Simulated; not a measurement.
# Vibrational spectrum of crystalline CaO

Lime (CaO), cubic, space group Fm3̄m (No. 225), with a = 4.707 Å. The phonons were computed with LDA by linear response on a 4 × 4 × 4 mesh of wavevectors, at the computed lattice constants. The density of states is smoothed a little.

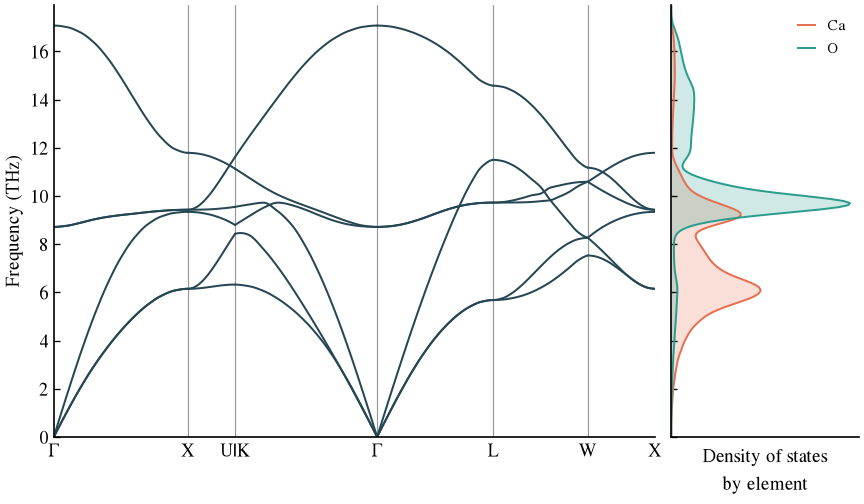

## Read from the plot

1. How many atoms does the primitive cell hold, judging by the number of branches?
2. What is the highest frequency on the path, in THz and in cm⁻¹?
3. What do the slopes of the acoustic branches at Γ tell?
4. Which of the acoustic branches coincide along a line from Γ?

## Answers

1. Two: there are 6 branches, three for each atom.
2. 17.07 THz, which is 569 cm⁻¹.
3. The slopes of the acoustic branches next to Γ give speeds of sound towards X of 5.0 km/s for the two transverse waves and 8.4 km/s for the longitudinal one.
4. Along Γ–X, for example, the two lowest branches coincide: they are the transverse acoustic pair, which reaches 6.15 THz at X.

In the lowest 30 % of the frequency range Ca has 82 % of the density of states, in the highest quarter O has 85 %. The LO–TO splitting is included. It puts the highest mode at Γ, approached from X, at 17.07 THz; without it all modes there would lie at 8.71 THz or below.

Cost of the run (DFPT phonons, LDA, CaO, 2 atoms, k-mesh 8×8×8, cutoff 420 eV, q-mesh 4×4×4): 24 s of wall time on 4 threads of Intel Xeon Platinum 8488C (Sapphire Rapids), shared host.
